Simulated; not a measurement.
# Single-point calculation, with input and output: MoS$_{2}$ (part 1 of 2)

MoS$_{2}$ (P-3m1, 54 atoms in the cell), computed with DFT PBE, scalar-relativistic, plane waves, PAW, no spin polarisation.

The structure derives from a Materials Project entry. Figures and captions count atoms from 1; the log counts them from 0 in places.

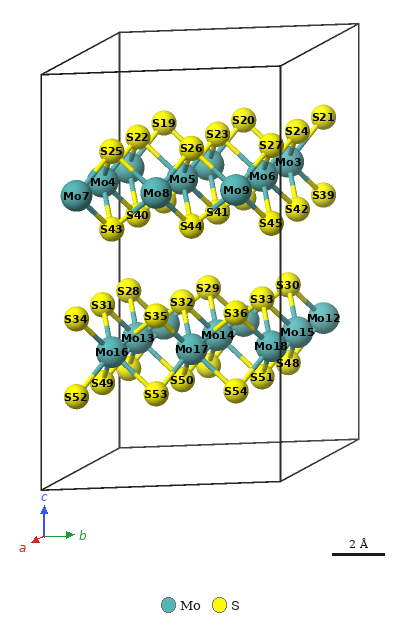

*The structure as given in the input (ball-and-stick view of the cell of the calculation, with the vacuum cut short, seen slightly off an axis; atoms are numbered from 1 in the order of the input). An atom can appear more than once, as a periodic image.*

### Input file
```yaml
crystal:
  lattice:
    - [9.553624, 0.0, 0.0]
    - [-4.776812, 8.273681, 0.0]
    - [0.0, 0.0, 21.670535]
  atoms:
    - { symbol: Mo, position: [0.222222, 0.111111, 0.14884] }
    - { symbol: Mo, position: [0.222222, 0.444444, 0.14884] }
    - { symbol: Mo, position: [0.222222, 0.777778, 0.14884] }
    - { symbol: Mo, position: [0.555556, 0.111111, 0.14884] }
    - { symbol: Mo, position: [0.555556, 0.444444, 0.14884] }
    - { symbol: Mo, position: [0.555556, 0.777778, 0.14884] }
    - { symbol: Mo, position: [0.888889, 0.111111, 0.14884] }
    - { symbol: Mo, position: [0.888889, 0.444444, 0.14884] }
    - { symbol: Mo, position: [0.888889, 0.777778, 0.14884] }
    - { symbol: Mo, position: [0.111111, 0.222222, 0.85116] }
    - { symbol: Mo, position: [0.111111, 0.555556, 0.85116] }
    - { symbol: Mo, position: [0.111111, 0.888889, 0.85116] }
    - { symbol: Mo, position: [0.444444, 0.222222, 0.85116] }
    - { symbol: Mo, position: [0.444444, 0.555556, 0.85116] }
    - { symbol: Mo, position: [0.444444, 0.888889, 0.85116] }
    - { symbol: Mo, position: [0.777778, 0.222222, 0.85116] }
    - { symbol: Mo, position: [0.777778, 0.555556, 0.85116] }
    - { symbol: Mo, position: [0.777778, 0.888889, 0.85116] }
    - { symbol: S, position: [0.111111, 0.222222, 0.220375] }
    - { symbol: S, position: [0.111111, 0.555556, 0.220375] }
    - { symbol: S, position: [0.111111, 0.888889, 0.220375] }
    - { symbol: S, position: [0.444444, 0.222222, 0.220375] }
    - { symbol: S, position: [0.444444, 0.555556, 0.220375] }
    - { symbol: S, position: [0.444444, 0.888889, 0.220375] }
    - { symbol: S, position: [0.777778, 0.222222, 0.220375] }
    - { symbol: S, position: [0.777778, 0.555556, 0.220375] }
    - { symbol: S, position: [0.777778, 0.888889, 0.220375] }
    - { symbol: S, position: [0.222222, 0.111111, 0.922749] }
    - { symbol: S, position: [0.222222, 0.444444, 0.922749] }
    - { symbol: S, position: [0.222222, 0.777778, 0.922749] }
    - { symbol: S, position: [0.555556, 0.111111, 0.922749] }
    - { symbol: S, position: [0.555556, 0.444444, 0.922749] }
    - { symbol: S, position: [0.555556, 0.777778, 0.922749] }
    - { symbol: S, position: [0.888889, 0.111111, 0.922749] }
    - { symbol: S, position: [0.888889, 0.444444, 0.922749] }
    - { symbol: S, position: [0.888889, 0.777778, 0.922749] }
    - { symbol: S, position: [0.111111, 0.222222, 0.077251] }
    - { symbol: S, position: [0.111111, 0.555556, 0.077251] }
    - { symbol: S, position: [0.111111, 0.888889, 0.077251] }
    - { symbol: S, position: [0.444444, 0.222222, 0.077251] }
    - { symbol: S, position: [0.444444, 0.555556, 0.077251] }
    - { symbol: S, position: [0.444444, 0.888889, 0.077251] }
    - { symbol: S, position: [0.777778, 0.222222, 0.077251] }
    - { symbol: S, position: [0.777778, 0.555556, 0.077251] }
    - { symbol: S, position: [0.777778, 0.888889, 0.077251] }
    - { symbol: S, position: [0.222222, 0.111111, 0.779625] }
    - { symbol: S, position: [0.222222, 0.444444, 0.779625] }
    - { symbol: S, position: [0.222222, 0.777778, 0.779625] }
    - { symbol: S, position: [0.555556, 0.111111, 0.779625] }
    - { symbol: S, position: [0.555556, 0.444444, 0.779625] }
    - { symbol: S, position: [0.555556, 0.777778, 0.779625] }
    - { symbol: S, position: [0.888889, 0.111111, 0.779625] }
    - { symbol: S, position: [0.888889, 0.444444, 0.779625] }
    - { symbol: S, position: [0.888889, 0.777778, 0.779625] }
basis:
  ecutwfc: 420
  fft_grid_basis: typed
kpoints:
  mp_grid: { grid: [3, 3, 1] }
hamiltonian:
  xc: pbe
  pseudopotentials: { kind: paw }
scf:
  occupations: { method: gaussian, width: 0.05 }
output:
  forces: true
  stress: false
  eigenvalues: true
  bader: false
  write_density: true
  volumetric_format: npy
```

Launch command:
```bash
dft run input.yaml --threads 8 --pin off --max-ram 16384MiB --backend cpu --events-out ev --progress --plain --runs-dir out
```

### The program's output
```
Warning: the atoms were moved onto the symmetric positions of the space group found under crystal.symmetry.tolerance 1.0e-5 (fractional; no operation is sought that the atoms, as they stand in a round, miss by more than twice it, and no atom is moved by as much as it), and the run uses the moved positions. Before a round's move an operation carried an atom to 1.27e-5 Å from where it should land, the largest such distance. Atom 4 (counting from 0) moved farthest, by 7.35e-6 Å; the longest move in fractions of the cell, of whichever atom, is 0.06 of the tolerance, in 1 round. To run the atoms as typed, lower crystal.symmetry.tolerance until the operations that they miss are no longer found, or set crystal.symmetry.detect: false (a key that needs symmetry detection or time reversal refuses this as the deck is read). The positions used, in the order of the run's atom list: position: [0.22222222222222224, 0.11111111111111112, 0.14884]; position: [0.22222222222222224, 0.4444444444444445, 0.14884]; position: [0.22222222222222224, 0.7777777777777778, 0.14884]; position: [0.5555555555555556, 0.11111111111111112, 0.14884]; position: [0.5555555555555556, 0.4444444444444445, 0.14884]; position: [0.5555555555555556, 0.7777777777777778, 0.14884]; position: [0.888888888888889, 0.11111111111111112, 0.14884]; position: [0.888888888888889, 0.4444444444444445, 0.14884]; position: [0.888888888888889, 0.7777777777777778, 0.14884]; position: [0.11111111111111112, 0.22222222222222224, 0.85116]; position: [0.11111111111111112, 0.5555555555555556, 0.85116]; position: [0.11111111111111112, 0.888888888888889, 0.85116]; position: [0.4444444444444445, 0.22222222222222224, 0.85116]; position: [0.4444444444444445, 0.5555555555555556, 0.85116]; position: [0.4444444444444445, 0.888888888888889, 0.85116]; position: [0.7777777777777778, 0.22222222222222224, 0.85116]; position: [0.7777777777777778, 0.5555555555555556, 0.85116]; position: [0.7777777777777778, 0.888888888888889, 0.85116]; position: [0.11111111111111112, 0.22222222222222224, 0.220375]; position: [0.11111111111111112, 0.5555555555555556, 0.220375]; position: [0.11111111111111112, 0.888888888888889, 0.220375]; position: [0.4444444444444445, 0.22222222222222224, 0.220375]; position: [0.4444444444444445, 0.5555555555555556, 0.220375]; position: [0.4444444444444445, 0.888888888888889, 0.220375]; position: [0.7777777777777778, 0.22222222222222224, 0.220375]; position: [0.7777777777777778, 0.5555555555555556, 0.220375]; position: [0.7777777777777778, 0.888888888888889, 0.220375]; position: [0.22222222222222224, 0.11111111111111112, 0.922749]; position: [0.22222222222222224, 0.4444444444444445, 0.922749]; position: [0.22222222222222224, 0.7777777777777778, 0.922749]; position: [0.5555555555555556, 0.11111111111111112, 0.922749]; position: [0.5555555555555556, 0.4444444444444445, 0.922749]; position: [0.5555555555555556, 0.7777777777777778, 0.922749]; position: [0.888888888888889, 0.11111111111111112, 0.922749]; position: [0.888888888888889, 0.4444444444444445, 0.922749]; position: [0.888888888888889, 0.7777777777777778, 0.922749]; position: [0.11111111111111112, 0.22222222222222224, 0.077251]; position: [0.11111111111111112, 0.5555555555555556, 0.077251]; position: [0.11111111111111112, 0.888888888888889, 0.077251]; position: [0.4444444444444445, 0.22222222222222224, 0.077251]; position: [0.4444444444444445, 0.5555555555555556, 0.077251]; position: [0.4444444444444445, 0.888888888888889, 0.077251]; position: [0.7777777777777778, 0.22222222222222224, 0.077251]; position: [0.7777777777777778, 0.5555555555555556, 0.077251]; position: [0.7777777777777778, 0.888888888888889, 0.077251]; position: [0.22222222222222224, 0.11111111111111112, 0.779625]; position: [0.22222222222222224, 0.4444444444444445, 0.779625]; position: [0.22222222222222224, 0.7777777777777778, 0.779625]; position: [0.5555555555555556, 0.11111111111111112, 0.779625]; position: [0.5555555555555556, 0.4444444444444445, 0.779625]; position: [0.5555555555555556, 0.7777777777777778, 0.779625]; position: [0.888888888888889, 0.11111111111111112, 0.779625]; position: [0.888888888888889, 0.4444444444444445, 0.779625]; position: [0.888888888888889, 0.7777777777777778, 0.779625]; The lattice was moved too: crystal.lattice keeps the space group found at crystal.symmetry.tolerance 1.0e-5 only nearly: the operation that it misses by the most changes a squared length by the fraction 1.72e-8. The run uses the lattice that is a stretch of the typed one, with no rotation, onto the one that keeps every operation to a double's rounding (on a very oblique basis the stretch itself rounds by more); the deck's lattice vector that moved farthest moved by 4.75e-8 Å. To run the lattice as typed, set crystal.symmetry.tolerance under 1.72e-8, the least fraction by which an operation that the lattice misses changes a squared length (the same key also sets how far an atom may lie from its image, so lowering it can lose operations that the atoms keep only within it), or set crystal.symmetry.detect: false, as for the atoms. crystal.lattice made exact, in Å and degrees: [[9.553623952539091, 0.0, 0.0], [-4.776811976269546, 8.273681041102352, 0.0], [0.0, 0.0, 21.670535]]. Pasted over the deck's crystal.lattice, beside positions in fractional coordinates, it runs the same cell (given as lengths and angles, that cell in the form's own orientation, a rigid turn of the misfit's size from the one run here, for which a checkpoint.post_process_only pass over this run's state can be refused: where this run relaxes nothing, give such a pass this deck's own crystal.lattice, as typed; behind a relaxation, as crystal.lattice, the state's own cell, identity.cell in its checkpoint.json), and a matrix so pasted ends this notice, except on a very skew basis of the lattice, where the rounding of the pasted numbers themselves can read as a misfit: the cell is then moved again, and that move is told again. The lattice as run is in this notice's lattice.as_run_ang field (Run.prep()["deck_notices"] in Python, the deck_notice line of an events file, deck_notices of dft run --dry-run=json, or deck_notices in record.json in the deck's checkpoint.write directory).
Engine: dft, aarch64-unknown-linux-gnu
Pseudopotentials: kind: paw
Pseudopotential: Mo, paw, valence charge 14, recommended cutoff 420 eV (normal), Mo.paw
Pseudopotential: S, paw, valence charge 6, recommended cutoff 420 eV (normal), S.paw
Functional definition: PBE
  parameter kappa = 0.804
  parameter beta = 0.06672455060314922
  exchange = pbe_x(kappa = kappa, mu = beta*pi^2/3)
  correlation = pbe_c(beta = beta)
Crystal: 54 atoms, lattice volume = 1712.918 Å³
Basis set: ecut = 420 eV, 33385 PW (Γ), exchange–correlation on 128×128×300 points (8 copies of the dense FFT grid, shifted against one another)
Bands: 288, of which v1, the nominal top of the filled ones, is band 234 counted from 1 (233 counted from 0)
Symmetry: 108 space group operations
Space group: P-3m1 (ITA 164), of the structure as read, at distance tolerance 1.2e-4 Å
k-points: 3 of 9
Non-local potential: Mo, projectors of the file, l = 0: 3, l = 1: 2, l = 2: 2, l = 3: 1
Non-local potential: S, projectors of the file, l = 0: 2, l = 1: 2, l = 2: 2
PAW form: soft (Blöchl's): semilocal exchange-correlation on the pseudo side does not see the compensation charge
PAW one-centre angular grid: Mo, 590 points (default); XC on 64 Gauss nodes
PAW one-centre angular grid: S, 110 points (default); XC on 64 Gauss nodes
Initial density: superposition of atomic densities (neutral atoms: chi_scale 0, normalization atom), corrected by the library's trained network
Initial wavefunctions: pseudopotential atomic-orbital guess
Functional: x = pbe(κ = 0.804, μ = 0.2195149727645171), c = pbe(β = 0.06672455060314922)
SCF iter   1: F=—  HF=-121730.443360 eV  |F-HF|=—  |Δ(HF+E_count)|=         —  Δρ=4.30e-3  dr2=5.31e-1  ethr=1.77e-3  ⟨swp⟩=8.0  Hψ=3985  notcnv=0
preconditioner: auto → Resta (q_TF=auto, 2.198 Å⁻¹)  ε∞=5.4  [insulator: Δε(μ)=1.225 eV  Ē_g=7.677 eV  σ=0.050 eV  W_gap=1.00  n_scr=332 (ndim 8)  ℏωp=16.1 eV  f_vac=0.413  D(μ)=0.00/eV (n_scr^D=0)  ε∞_Penn≈5.4  vacuum switching on, ρ_ref=4.3e-3 e/Å³]
SCF iter   2: F=—  HF=-121730.491460 eV  |F-HF|=—  |Δ(HF+E_count)|=   4.81e-2  Δρ=2.44e-3  dr2=8.01e-2  ethr=1.14e-4  ⟨swp⟩=2.3  Hψ=1424  notcnv=0  defer=118
SCF iter   3: F=—  HF=-121730.515368 eV  |F-HF|=—  |Δ(HF+E_count)|=   2.39e-2  Δρ=1.45e-3  dr2=1.22e-2  ethr=1.71e-5  ⟨swp⟩=2.0  Hψ=1078  notcnv=0  defer=67
automatic band count: iteration 3 solves 271 bands in place of 288: the levels show a gap, and the empty bands left out lie too high to hold charge; the band table lists the bands solved (type scf.n_extra_bands for more)
SCF iter   4: F=—  HF=-121730.534852 eV  |F-HF|=—  |Δ(HF+E_count)|=   1.95e-2  Δρ=4.17e-4  dr2=2.89e-3  ethr=2.61e-6  ⟨swp⟩=2.0  Hψ=1183  notcnv=0  defer=67
SCF iter   5: F=—  HF=-121730.535852 eV  |F-HF|=—  |Δ(HF+E_count)|=   1.00e-3  Δρ=7.27e-5  dr2=1.36e-4  ethr=6.18e-7  ⟨swp⟩=2.3  Hψ=1283  notcnv=0  defer=67
SCF iter   6: F=—  HF=-121730.535897 eV  |F-HF|=—  |Δ(HF+E_count)|=   4.52e-5  Δρ=2.74e-5  dr2=3.14e-5  ethr=2.90e-8  ⟨swp⟩=2.7  Hψ=1615  notcnv=0  defer=67
SCF iter   7: F=—  HF=-121730.536962 eV  |F-HF|=—  |Δ(HF+E_count)|=   1.06e-3  Δρ=9.99e-6  dr2=3.40e-6  ethr=6.71e-9  ⟨swp⟩=2.0  Hψ=1241  notcnv=0  defer=67
SCF iter   8: F=-121730.536962 eV  HF=-121730.536962 eV  |F-HF|=1.67e-8  |Δ(HF+E_count)|=   9.75e-8  Δρ=1.75e-6  dr2=6.06e-8  ethr=2.14e-11  ⟨swp⟩=10.3  Hψ=4581  notcnv=0
SCF 1 converged in 8 iterations: F = -121730.536962 eV  dr2 = 6.06e-8
  greatest PAW one-centre occupation: 0.998 electrons in one spin orbital (limit 2), on the Mo atom at site 17 (counted from 0), in its partial waves of l = 0
```

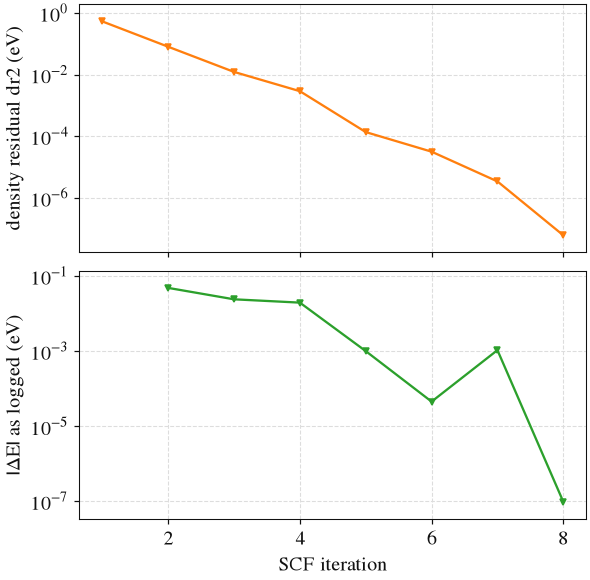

*Convergence of the self-consistent field: density residual dr2 and size of the energy change against the SCF iteration.*

The residual falls at every step.

```
SCF converged after 8 iterations
Free energy (F): -121730.536962 eV
Harris-Foulkes:  -121730.536962 eV  (|F-HF|=1.67e-8)
Internal energy: -121730.536962 eV  (E = F + TS)
E sigma→0 (E₀):  -121730.536962 eV
Fermi energy:    4.157594 eV
--- Per-component energies (eV) ---
  E_band       = -6118.207110
  E_kinetic    = 11802.292795
  E_local      = -221832.537444  (includes V_loc(G=0)·N_el)
  E_nonlocal   = 3584.381843
  E_hartree    = 105186.702705
  E_xc         = -6810.082546
  E_vxc        = -7285.660471  (∫ρ·V_xc dr)
  E_paw        = -79227.460739  (= ΣΔE_a)
  E_vpaw       = -2760.019839  (= ΣTr[D̂ρ^β])
  E_aug_tail   = 0.000768  (compensation charges beyond the density's cutoff)
  E_ewald      = 65566.165657
  E_smearing   = -0.000000  (= −TS)
  E_closure    = -0.000000  (closes the sum)
  Σ components = -121730.536962   (vs F -121730.536962, Δ=0.00e0)
```

The run behind this (54 atoms in its input) took 21 s of wall time on 8 threads of Arm Neoverse V1, with a peak memory of 6.6 GiB. The host was shared, and the program was a development build.
